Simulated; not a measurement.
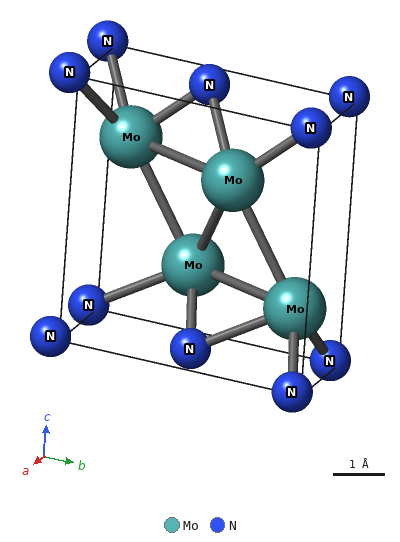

Figure 1. The starting structure (ball-and-stick view of the cell of the calculation, seen slightly off an axis). An atom can appear more than once, as a periodic image.

**Geometry relaxation of Mo2N (part 1 of 2)**

Mo2N (P1, 6 atoms in the cell), computed with DFT PBEsol, scalar-relativistic, plane waves, PAW, no spin polarisation.

The structure derives from a Materials Project entry. It belongs to a series of runs on one base structure; here: all N atoms moved 0.3 A in one direction; relaxed back.

Input
```yaml
crystal:
  lattice:
    - [-2.8741082791, 0.0, 0.0]
    - [0.0, 4.9781015658, 0.0]
    - [1.4370541395, -0.8296835943, -4.9251273229]
  atoms:
    - { symbol: Mo, position: [0.6404480674, 0.8972561301, 0.2670025819] }
    - { symbol: Mo, position: [0.1404480674, 0.3972561301, 0.2670025819] }
    - { symbol: Mo, position: [0.8702153838, 0.6405119023, 0.7265372147] }
    - { symbol: Mo, position: [0.3702153838, 0.1405119023, 0.7265372147] }
    - { symbol: "N", position: [0.4893365487, 0.4622319676, 0.0064602035] }
    - { symbol: "N", position: [-0.0106634513, -0.0377680324, 0.0064602035] }
basis:
  ecutwfc: 420
kpoints:
  mp_grid: { grid: [12, 8, 12] }
hamiltonian:
  xc: pbesol
scf:
  occupations: { method: gaussian, width: 0.15 }
output:
  forces: true
  stress: true
  eigenvalues: true
relax:
  adjacent_minimum: "off"
  f_tol: 0.01
  max_steps: 80
  cell: { stress_tol: 0.1 }
```

Launched with:
```bash
dft run input.yaml --threads 2 --pin off --max-ram 5120MiB --backend cpu --events-out ev --progress --plain --runs-dir out
```

Output
```
Engine: dft, aarch64-unknown-linux-gnu
Pseudopotentials: kind: paw
Pseudopotential: Mo, paw, valence charge 14, recommended cutoff 420 eV (normal), Mo.paw
Pseudopotential: N, paw, valence charge 5, recommended cutoff 420 eV (normal), N.paw
Functional definition: PBEsol
  exchange = pbesol_x
  correlation = pbesol_c
Crystal: 6 atoms, lattice volume = 70.467 Å³
Basis set: ecut = 420 eV, 1361 PW (Γ), exchange–correlation on 40×72×72 points (8 copies of the dense FFT grid, shifted against one another)
Bands: 40, of which v1, the nominal top of the filled ones, is band 33 counted from 1 (32 counted from 0)
Symmetry: 2 space group operations
Space group: P1 (ITA 1), of the structure as read, at distance tolerance 4.1e-5 Å
k-points: 580 of 1152 (time reversal used)
Non-local potential: Mo, projectors of the file, l = 0: 3, l = 1: 2, l = 2: 2, l = 3: 1
Non-local potential: N, projectors of the file, l = 0: 2, l = 1: 2, l = 2: 1
PAW form: soft (Blöchl's): semilocal exchange-correlation on the pseudo side does not see the compensation charge
PAW frozen core: Mo, regenerated for the run's functional, and the local potential with it (the file was generated under x = pbe(κ = 0.804, μ = 0.2195149727645171), c = pbe(β = 0.06672455060314922))
PAW frozen core: N, regenerated for the run's functional, and the local potential with it (the file was generated under x = pbe(κ = 0.804, μ = 0.2195149727645171), c = pbe(β = 0.06672455060314922))
PAW one-centre angular grid: Mo, 590 points (default); XC on 64 Gauss nodes
PAW one-centre angular grid: N, 110 points (default); XC on 64 Gauss nodes
Initial density: superposition of atomic densities (neutral atoms: chi_scale 0, normalization atom), corrected by the library's trained network
Initial wavefunctions: pseudopotential atomic-orbital guess
Functional: x = pbesol(κ = 0.804, μ = 0.12345679012345678), c = pbesol(β = 0.046)
SCF iter   1: F=—  HF=-20348.377770 eV  |F-HF|=—  |Δ(HF+E_count)|=         —  Δρ=2.07e-2  dr2=2.57e-1  ethr=1.77e-3  ⟨swp⟩=5.0  Hψ=84524  notcnv=0
preconditioner: auto → Kerker (q_TF=auto, 2.699 Å⁻¹)  [metal: Δε(μ)=0.001 eV  Ē_g=7.165 eV  σ=0.150 eV  W_gap=0.01  n_scr=28 (ndim 8)  ℏωp=25.8 eV  f_vac=0.000  D(μ)=3.14/eV (n_scr^D=28)]
SCF iter   2: F=—  HF=-20348.332829 eV  |F-HF|=—  |Δ(HF+E_count)|=   4.49e-2  Δρ=8.52e-3  dr2=3.93e-2  ethr=3.90e-4  ⟨swp⟩=1.0  Hψ=27841  notcnv=0  defer=9
SCF iter   3: F=—  HF=-20348.325153 eV  |F-HF|=—  |Δ(HF+E_count)|=   7.68e-3  Δρ=1.92e-3  dr2=1.78e-3  ethr=5.95e-5  ⟨swp⟩=2.0  Hψ=30498  notcnv=0  defer=10
SCF iter   4: F=—  HF=-20348.324765 eV  |F-HF|=—  |Δ(HF+E_count)|=   3.87e-4  Δρ=2.76e-4  dr2=3.85e-5  ethr=2.70e-6  ⟨swp⟩=2.0  Hψ=30375  notcnv=0  defer=10
SCF iter   5: F=—  HF=-20348.324749 eV  |F-HF|=—  |Δ(HF+E_count)|=   1.64e-5  Δρ=5.30e-5  dr2=2.68e-6  ethr=5.84e-8  ⟨swp⟩=2.0  Hψ=32287  notcnv=0  defer=41
SCF iter   6: F=-20348.324748 eV  HF=-20348.324748 eV  |F-HF|=5.70e-8  |Δ(HF+E_count)|=   3.87e-7  Δρ=8.35e-6  dr2=8.67e-8  ethr=1.52e-10  ⟨swp⟩=7.6  Hψ=104737  notcnv=0
SCF 1 converged in 6 iterations: F = -20348.324748 eV  dr2 = 8.67e-8
  greatest PAW one-centre occupation: 0.999 electrons in one spin orbital (limit 2), on the Mo atom at site 1 (counted from 0), in its partial waves of l = 0
relax step   1: F+E_penalty+E_count = -20348.32474834 eV  Δ(F+E_penalty+E_count) = +0.000e0 eV  max|allowed force component| = 2.573e0 eV/Å  Δτ_max = 0.0000 Å  P = +7.579 GPa  Ω = 70.467 Å³  (6 SCF iters, dr2 threshold 1.00e-7 eV, accepted)
Crystal: 6 atoms, lattice volume = 72.451 Å³
Basis set: ecut = 420 eV, 1415 PW (Γ), exchange–correlation on 40×72×72 points (8 copies of the dense FFT grid, shifted against one another)
Initial density: handed on by an earlier stage of this run
Initial wavefunctions: those handed on with the density
iter 1 solved again at ethr=1.16e-4 eV; its pass at ethr=3.10e-3 eV (dr2=7.66e-2 eV) is discarded
SCF iter   1: F=—  HF=-20348.712391 eV  |F-HF|=—  |Δ(HF+E_count)|=         —  Δρ=1.14e-2  dr2=7.91e-2  ethr=1.16e-4  ⟨swp⟩=1.1  Hψ=116499  notcnv=0
preconditioner: auto → Kerker (q_TF=auto, 2.686 Å⁻¹)  [metal: Δε(μ)=0.003 eV  Ē_g=7.118 eV  σ=0.150 eV  W_gap=0.01  n_scr=28 (ndim 8)  ℏωp=25.4 eV  f_vac=0.000  D(μ)=3.05/eV (n_scr^D=28)]
SCF iter   2: F=—  HF=-20348.700102 eV  |F-HF|=—  |Δ(HF+E_count)|=   1.23e-2  Δρ=6.46e-3  dr2=2.82e-2  ethr=1.16e-4  ⟨swp⟩=1.0  Hψ=23230  notcnv=0
SCF iter   3: F=—  HF=-20348.692721 eV  |F-HF|=—  |Δ(HF+E_count)|=   7.38e-3  Δρ=1.06e-3  dr2=1.66e-3  ethr=4.27e-5  ⟨swp⟩=2.0  Hψ=31510  notcnv=0
SCF iter   4: F=—  HF=-20348.692414 eV  |F-HF|=—  |Δ(HF+E_count)|=   3.07e-4  Δρ=3.64e-4  dr2=1.65e-4  ethr=2.52e-6  ⟨swp⟩=2.0  Hψ=30687  notcnv=0
SCF iter   5: F=—  HF=-20348.692408 eV  |F-HF|=—  |Δ(HF+E_count)|=   5.34e-6  Δρ=7.13e-5  dr2=6.89e-6  ethr=2.50e-7  ⟨swp⟩=2.0  Hψ=30454  notcnv=0
SCF iter   6: F=-20348.692407 eV  HF=-20348.692407 eV  |F-HF|=1.43e-7  |Δ(HF+E_count)|=   1.50e-6  Δρ=1.39e-5  dr2=2.17e-7  ethr=9.09e-10  ⟨swp⟩=4.2  Hψ=106198  notcnv=0
SCF 2 converged in 6 iterations: F = -20348.692407 eV  dr2 = 2.17e-7
relax step   2: F+E_penalty+E_count = -20348.69240667 eV  Δ(F+E_penalty+E_count) = -3.677e-1 eV  max|allowed force component| = 1.364e0 eV/Å  Δτ_max = 0.0689 Å  P = -3.752 GPa  Ω = 72.451 Å³  energy of the carried Pulay correction = -3.359e-3 eV  (6 SCF iters, dr2 threshold 6.00e-7 eV, accepted)
Crystal: 6 atoms, lattice volume = 70.846 Å³
Basis set: ecut = 420 eV, 1377 PW (Γ), exchange–correlation on 40×72×72 points (8 copies of the dense FFT grid, shifted against one another)
iter 1 solved again at ethr=9.65e-5 eV; its pass at ethr=3.10e-3 eV (dr2=6.37e-2 eV) is discarded
SCF iter   1: F=—  HF=-20349.022603 eV  |F-HF|=—  |Δ(HF+E_count)|=         —  Δρ=1.01e-2  dr2=6.42e-2  ethr=9.65e-5  ⟨swp⟩=1.1  Hψ=114783  notcnv=0
preconditioner: auto → Kerker (q_TF=auto, 2.696 Å⁻¹)  [metal: Δε(μ)=0.003 eV  Ē_g=7.185 eV  σ=0.150 eV  W_gap=0.01  n_scr=28 (ndim 8)  ℏωp=25.7 eV  f_vac=0.000  D(μ)=3.34/eV (n_scr^D=32)]
SCF iter   2: F=—  HF=-20349.010390 eV  |F-HF|=—  |Δ(HF+E_count)|=   1.22e-2  Δρ=5.96e-3  dr2=2.56e-2  ethr=9.65e-5  ⟨swp⟩=1.0  Hψ=23200  notcnv=0
SCF iter   3: F=—  HF=-20349.002660 eV  |F-HF|=—  |Δ(HF+E_count)|=   7.73e-3  Δρ=7.84e-4  dr2=6.34e-4  ethr=3.87e-5  ⟨swp⟩=2.0  Hψ=33007  notcnv=0
SCF iter   4: F=—  HF=-20349.002540 eV  |F-HF|=—  |Δ(HF+E_count)|=   1.20e-4  Δρ=1.34e-4  dr2=1.93e-5  ethr=9.60e-7  ⟨swp⟩=2.0  Hψ=30676  notcnv=0
SCF iter   5: F=—  HF=-20349.002568 eV  |F-HF|=—  |Δ(HF+E_count)|=   2.80e-5  Δρ=3.31e-5  dr2=1.31e-6  ethr=2.92e-8  ⟨swp⟩=2.0  Hψ=31737  notcnv=0
SCF iter   6: F=-20349.002568 eV  HF=-20349.002568 eV  |F-HF|=7.28e-9  |Δ(HF+E_count)|=   3.11e-7  Δρ=6.43e-6  dr2=2.01e-8  ethr=9.09e-10  ⟨swp⟩=5.7  Hψ=90243  notcnv=0
SCF 3 converged in 6 iterations: F = -20349.002568 eV  dr2 = 2.01e-8
relax step   3: F+E_penalty+E_count = -20349.00256774 eV  Δ(F+E_penalty+E_count) = -3.102e-1 eV  max|allowed force component| = 6.214e-1 eV/Å  Δτ_max = 0.0725 Å  P = -0.348 GPa  Ω = 70.846 Å³  energy of the carried Pulay correction = -6.489e-4 eV  (6 SCF iters, dr2 threshold 6.00e-7 eV, accepted)
Crystal: 6 atoms, lattice volume = 70.732 Å³
Basis set: ecut = 420 eV, 1373 PW (Γ), exchange–correlation on 40×72×72 points (8 copies of the dense FFT grid, shifted against one another)
iter 1 solved again at ethr=7.77e-5 eV; its pass at ethr=3.10e-3 eV (dr2=5.13e-2 eV) is discarded
SCF iter   1: F=—  HF=-20349.090038 eV  |F-HF|=—  |Δ(HF+E_count)|=         —  Δρ=9.34e-3  dr2=5.19e-2  ethr=7.77e-5  ⟨swp⟩=1.2  Hψ=112659  notcnv=0
preconditioner: auto → Kerker (q_TF=auto, 2.697 Å⁻¹)  [metal: Δε(μ)=0.006 eV  Ē_g=7.134 eV  σ=0.150 eV  W_gap=0.02  n_scr=28 (ndim 8)  ℏωp=25.7 eV  f_vac=0.000  D(μ)=3.49/eV (n_scr^D=32)]
SCF iter   2: F=—  HF=-20349.080453 eV  |F-HF|=—  |Δ(HF+E_count)|=   9.59e-3  Δρ=5.29e-3  dr2=1.70e-2  ethr=7.77e-5  ⟨swp⟩=1.4  Hψ=23484  notcnv=0
SCF iter   3: F=—  HF=-20349.075206 eV  |F-HF|=—  |Δ(HF+E_count)|=   5.25e-3  Δρ=9.01e-4  dr2=9.33e-4  ethr=2.58e-5  ⟨swp⟩=2.0  Hψ=31345  notcnv=0
SCF iter   4: F=—  HF=-20349.075023 eV  |F-HF|=—  |Δ(HF+E_count)|=   1.83e-4  Δρ=2.82e-4  dr2=7.87e-5  ethr=1.41e-6  ⟨swp⟩=2.0  Hψ=30911  notcnv=0
SCF iter   5: F=—  HF=-20349.075065 eV  |F-HF|=—  |Δ(HF+E_count)|=   4.28e-5  Δρ=5.12e-5  dr2=3.18e-6  ethr=1.19e-7  ⟨swp⟩=2.0  Hψ=31024  notcnv=0
SCF iter   6: F=-20349.075065 eV  HF=-20349.075065 eV  |F-HF|=1.67e-7  |Δ(HF+E_count)|=   7.68e-7  Δρ=1.22e-5  dr2=2.21e-7  ethr=9.09e-10  ⟨swp⟩=6.1  Hψ=92034  notcnv=0
SCF 4 converged in 6 iterations: F = -20349.075065 eV  dr2 = 2.21e-7
relax step   4: F+E_penalty+E_count = -20349.07506452 eV  Δ(F+E_penalty+E_count) = -7.250e-2 eV  max|allowed force component| = 2.312e-1 eV/Å  Δτ_max = 0.0587 Å  P = -1.544 GPa  Ω = 70.732 Å³  energy of the carried Pulay correction = -4.551e-4 eV  (6 SCF iters, dr2 threshold 6.00e-7 eV, accepted)
Crystal: 6 atoms, lattice volume = 70.456 Å³
iter 1 solved again at ethr=3.24e-6 eV; its pass at ethr=3.10e-3 eV (dr2=2.14e-3 eV) is discarded
SCF iter   1: F=—  HF=-20349.082675 eV  |F-HF|=—  |Δ(HF+E_count)|=         —  Δρ=1.92e-3  dr2=2.37e-3  ethr=3.24e-6  ⟨swp⟩=2.0  Hψ=127769  notcnv=0
preconditioner: auto → Kerker (q_TF=auto, 2.699 Å⁻¹)  [metal: Δε(μ)=0.005 eV  Ē_g=7.199 eV  σ=0.150 eV  W_gap=0.02  n_scr=28 (ndim 8)  ℏωp=25.8 eV  f_vac=0.000  D(μ)=3.50/eV (n_scr^D=32)]
SCF iter   2: F=—  HF=-20349.082298 eV  |F-HF|=—  |Δ(HF+E_count)|=   3.76e-4  Δρ=8.87e-4  dr2=4.74e-4  ethr=3.24e-6  ⟨swp⟩=2.0  Hψ=27232  notcnv=0
SCF iter   3: F=—  HF=-20349.082270 eV  |F-HF|=—  |Δ(HF+E_count)|=   2.88e-5  Δρ=2.06e-4  dr2=2.68e-5  ethr=7.19e-7  ⟨swp⟩=2.0  Hψ=30428  notcnv=0
SCF iter   4: F=—  HF=-20349.082264 eV  |F-HF|=—  |Δ(HF+E_count)|=   5.68e-6  Δρ=2.89e-5  dr2=8.76e-7  ethr=4.06e-8  ⟨swp⟩=2.1  Hψ=30872  notcnv=0
iter 5 did not close the SCF: its close was put off for the readings that it lacked (scf_convergence_deferred on its scf_iter line)
SCF iter   5: F=-20349.082264 eV  HF=-20349.082264 eV  |F-HF|=2.58e-8  |Δ(HF+E_count)|=   1.37e-7  Δρ=5.46e-6  dr2=3.73e-8  ethr=1.33e-9  ⟨swp⟩=2.0  Hψ=31165  notcnv=0
SCF iter   6: F=-20349.082264 eV  HF=-20349.082264 eV  |F-HF|=9.28e-10  |Δ(HF+E_count)|=   7.74e-9  Δρ=1.24e-6  dr2=1.47e-9  ethr=5.65e-11  ⟨swp⟩=2.3  Hψ=67632  notcnv=0
the search or the solves at the SCF's close seem to have found levels that the self-consistency loop had missed (the run counts 2). By its estimate they hold under 1e-12 electrons; where the run keeps them, the occupations were computed again with them
SCF 5 converged in 6 iterations: F = -20349.082264 eV  dr2 = 1.47e-9
  greatest PAW one-centre occupation: 0.999 electrons in one spin orbital (limit 2), on the Mo atom at site 3 (counted from 0), in its partial waves of l = 0
relax step   5: F+E_penalty+E_count = -20349.08226375 eV  Δ(F+E_penalty+E_count) = -7.199e-3 eV  max|allowed force component| = 4.936e-3 eV/Å  Δτ_max = 0.0066 Å  P = +0.076 GPa  Ω = 70.456 Å³  energy of the carried Pulay correction = +1.857e-5 eV  (6 SCF iters, dr2 threshold 6.00e-7 eV, accepted)
Crystal: 6 atoms, lattice volume = 70.471 Å³
iter 1 solved again at ethr=9.30e-8 eV; its pass at ethr=3.10e-3 eV (dr2=6.14e-5 eV) is discarded
SCF iter   1: F=—  HF=-20349.082251 eV  |F-HF|=—  |Δ(HF+E_count)|=         —  Δρ=4.67e-4  dr2=6.73e-5  ethr=9.30e-8  ⟨swp⟩=2.9  Hψ=108163  notcnv=0
preconditioner: auto → Kerker (q_TF=auto, 2.699 Å⁻¹)  [metal: Δε(μ)=0.002 eV  Ē_g=7.191 eV  σ=0.150 eV  W_gap=0.01  n_scr=28 (ndim 8)  ℏωp=25.8 eV  f_vac=0.000  D(μ)=3.49/eV (n_scr^D=32)]
SCF iter   2: F=—  HF=-20349.082304 eV  |F-HF|=—  |Δ(HF+E_count)|=   5.36e-5  Δρ=2.73e-4  dr2=2.44e-5  ethr=9.30e-8  ⟨swp⟩=1.0  Hψ=23200  notcnv=0
SCF iter   3: F=—  HF=-20349.082299 eV  |F-HF|=—  |Δ(HF+E_count)|=   5.75e-6  Δρ=2.90e-5  dr2=4.73e-7  ethr=3.70e-8  ⟨swp⟩=2.7  Hψ=39826  notcnv=0
iter 4 did not close the SCF: its close was put off for the readings that it lacked (scf_convergence_deferred on its scf_iter line)
SCF iter   4: F=-20349.082298 eV  HF=-20349.082298 eV  |F-HF|=1.91e-9  |Δ(HF+E_count)|=   7.77e-8  Δρ=9.98e-6  dr2=2.92e-8  ethr=7.16e-10  ⟨swp⟩=2.3  Hψ=35071  notcnv=0
iter 5 did not close the SCF: its close was put off for the readings that it lacked (scf_convergence_deferred on its scf_iter line)
SCF iter   5: F=-20349.082298 eV  HF=-20349.082298 eV  |F-HF|=5.17e-10  |Δ(HF+E_count)|=   1.60e-9  Δρ=1.53e-6  dr2=1.10e-9  ethr=4.42e-11  ⟨swp⟩=2.8  Hψ=40189  notcnv=0
SCF iter   6: F=-20349.082298 eV  HF=-20349.082298 eV  |F-HF|=7.28e-12  |Δ(HF+E_count)|=  1.13e-10  Δρ=2.42e-7  dr2=3.23e-11  ethr=1.67e-12  ⟨swp⟩=1.1  Hψ=63489  notcnv=0
SCF 6 converged in 6 iterations: F = -20349.082298 eV  dr2 = 3.23e-11
relax step   6: F+E_penalty+E_count = -20349.08229844 eV  Δ(F+E_penalty+E_count) = -3.468e-5 eV  max|allowed force component| = 9.150e-4 eV/Å  Δτ_max = 0.0022 Å  P = +0.005 GPa  Ω = 70.471 Å³  energy of the carried Pulay correction = -6.472e-6 eV  (6 SCF iters, dr2 threshold 1.25e-7 eV, accepted)
Initial wavefunctions: pseudopotential atomic-orbital guess (no wavefunctions were taken with the density)
iter 1 solved again at ethr=3.12e-8 eV; its pass at ethr=3.10e-3 eV (dr2=2.06e-5 eV) is discarded
SCF iter   1: F=—  HF=-20349.082245 eV  |F-HF|=—  |Δ(HF+E_count)|=         —  Δρ=2.45e-5  dr2=9.27e-9  ethr=3.12e-8  ⟨swp⟩=3.3  Hψ=149482  notcnv=0
preconditioner: auto → Kerker (q_TF=auto, 2.699 Å⁻¹)  [metal: Δε(μ)=0.002 eV  Ē_g=7.192 eV  σ=0.150 eV  W_gap=0.01  n_scr=28 (ndim 8)  ℏωp=25.8 eV  f_vac=0.000  D(μ)=3.49/eV (n_scr^D=32)]
SCF iter   2: F=—  HF=-20349.082303 eV  |F-HF|=—  |Δ(HF+E_count)|=   5.83e-5  Δρ=1.25e-5  dr2=2.46e-9  ethr=1.40e-11  ⟨swp⟩=2.5  Hψ=41324  notcnv=0
iter 3 did not close the SCF: its close was put off for the readings that it lacked (scf_convergence_deferred on its scf_iter line)
SCF iter   3: F=-20349.082303 eV  HF=-20349.082303 eV  |F-HF|=3.64e-11  |Δ(HF+E_count)|=   3.75e-8  Δρ=8.34e-7  dr2=1.73e-10  ethr=3.73e-12  ⟨swp⟩=2.0  Hψ=26126  notcnv=0
iter 4 did not close the SCF: its close was put off for the readings that it lacked (scf_convergence_deferred on its scf_iter line)
SCF iter   4: F=-20349.082303 eV  HF=-20349.082303 eV  |F-HF|=1.46e-11  |Δ(HF+E_count)|=  6.55e-11  Δρ=1.67e-7  dr2=1.15e-11  ethr=1.00e-12  ⟨swp⟩=1.2  Hψ=23314  notcnv=0
iter 5 did not close the SCF: its close was put off for the readings that it lacked (scf_convergence_deferred on its scf_iter line)
SCF iter   5: F=-20349.082303 eV  HF=-20349.082303 eV  |F-HF|=0.00e0  |Δ(HF+E_count)|=  7.28e-12  Δρ=7.17e-8  dr2=2.63e-12  ethr=1.00e-12  ⟨swp⟩=1.0  Hψ=23200  notcnv=0
iter 6 did not close the SCF: its close was put off for the readings that it lacked (scf_convergence_deferred on its scf_iter line)
SCF iter   6: F=-20349.082303 eV  HF=-20349.082303 eV  |F-HF|=7.28e-12  |Δ(HF+E_count)|=    0.00e0  Δρ=1.57e-8  dr2=2.34e-13  ethr=1.00e-12  ⟨swp⟩=1.0  Hψ=23200  notcnv=0
SCF iter   7: F=-20349.082303 eV  HF=-20349.082303 eV  |F-HF|=3.64e-12  |Δ(HF+E_count)|=  3.64e-12  Δρ=5.98e-9  dr2=2.31e-14  ethr=1.00e-12  ⟨swp⟩=2.0  Hψ=49936  notcnv=0
SCF 7 converged in 7 iterations: F = -20349.082303 eV  dr2 = 2.31e-14
relax step   7: F+E_penalty+E_count = -20349.08230312 eV  Δ(F+E_penalty+E_count) = -4.684e-6 eV  max|allowed force component| = 9.157e-4 eV/Å  Δτ_max = 0.0000 Å  P = +0.006 GPa  Ω = 70.471 Å³  stress off target by 2.39e-2 GPa  SCF on the basis re-selected at this cell (its energy is not comparable with the rows above)  (7 SCF iters)
```

Cost: the PBEsol cell relaxation behind this (6 atoms in its input) took 7.5 min on 2 threads of Arm Neoverse V2, with a peak memory of 1.3 GiB. The host was shared, so the time is rough. The program was a development build.
